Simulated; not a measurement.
Input of the run:

```
crystal:
  lattice:
    - [7.5532934321, 3.4e-09, 0.0]
    - [-3.7766467191, 6.5413439928, 0.0]
    - [0.0, 0.0, 3.6400636741]
  atoms:
    - { symbol: Sn, position: [0.6666666667, 0.3333333333, 0.0] }
    - { symbol: Sn, position: [0.3333333333, 0.6666666667, 0.0] }
    - { symbol: Ge, position: [0.0, 0.0, 0.0] }
    - { symbol: Se, position: [0.0, 0.5, 0.5] }
    - { symbol: Se, position: [0.5, 0.0, 0.5] }
    - { symbol: Se, position: [0.5, 0.5, 0.5] }
basis:
  ecutwfc: 420
kpoints:
  mp_grid: { grid: [6, 6, 8] }
  band_path:
    path:
      - [[0.0, 0.0, 0.0], [0.5, 0.0, 0.0], [0.33333333, 0.33333333, 0.0], [0.0, 0.0, 0.0], [0.0, 0.0, 0.5], [0.5, 0.0, 0.5], [0.33333333, 0.33333333, 0.5], [0.0, 0.0, 0.5]]
      - [[0.5, 0.0, 0.5], [0.5, 0.0, 0.0]]
      - [[0.33333333, 0.33333333, 0.5], [0.33333333, 0.33333333, 0.0]]
    npoints: 14
hamiltonian:
  xc: pbe
scf:
  occupations: { method: gaussian, width: 0.1 }
  n_extra_bands: 15
output:
  forces: true
  stress: true
  eigenvalues: true
  populations: true
  dos: { projected: true, de: 0.02, nscf_kmesh: { grid: [8, 8, 10] } }
  bader: true
  write_density: true
  write_potential: true
  elf: true
  volumetric_format: npy
```

Run as:
```bash
dft run input.yaml --threads 1 --pin off --max-ram 2560MiB --backend cpu --events-out ev --progress --plain --runs-dir out
```

What does the calculation give for the electronic structure? The path is Γ–M–K–Γ–A–L–H–A|L–M|H–K.

A metal: bands cross the Fermi level along this path. Bands cross the Fermi level on Γ–M, M–K, K–Γ, Γ–A, A–L, H–A, L–M and H–K, and not on L–H. At M the nearest levels lie 0.44 eV below and 0.47 eV above the Fermi level. The density of states at the Fermi level is about 3.8 per eV and cell (mean within 0.25 eV), or 0.64 per atom.

The structure is an invented one, so it need not be a known or stable phase.

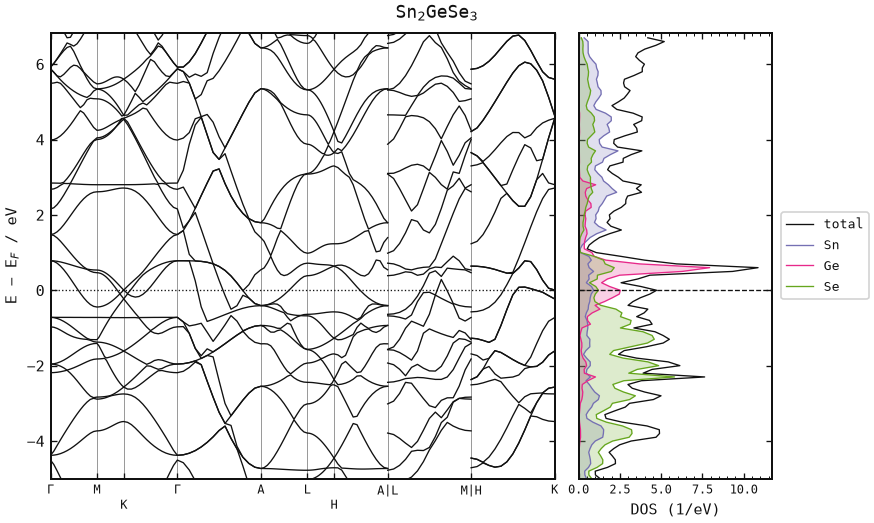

Band structure and density of states. Energies are counted from the Fermi level. The partial curves are projected on Löwdin-orthogonalised atomic shells.

Run time: the PBE single point behind this (6 atoms in its input) took 3.5 min of wall time on one thread of Intel Xeon at 2.5 GHz (Skylake/Cascade Lake), with a peak memory of 0.99 GiB. The host was shared, and the program was a development build.
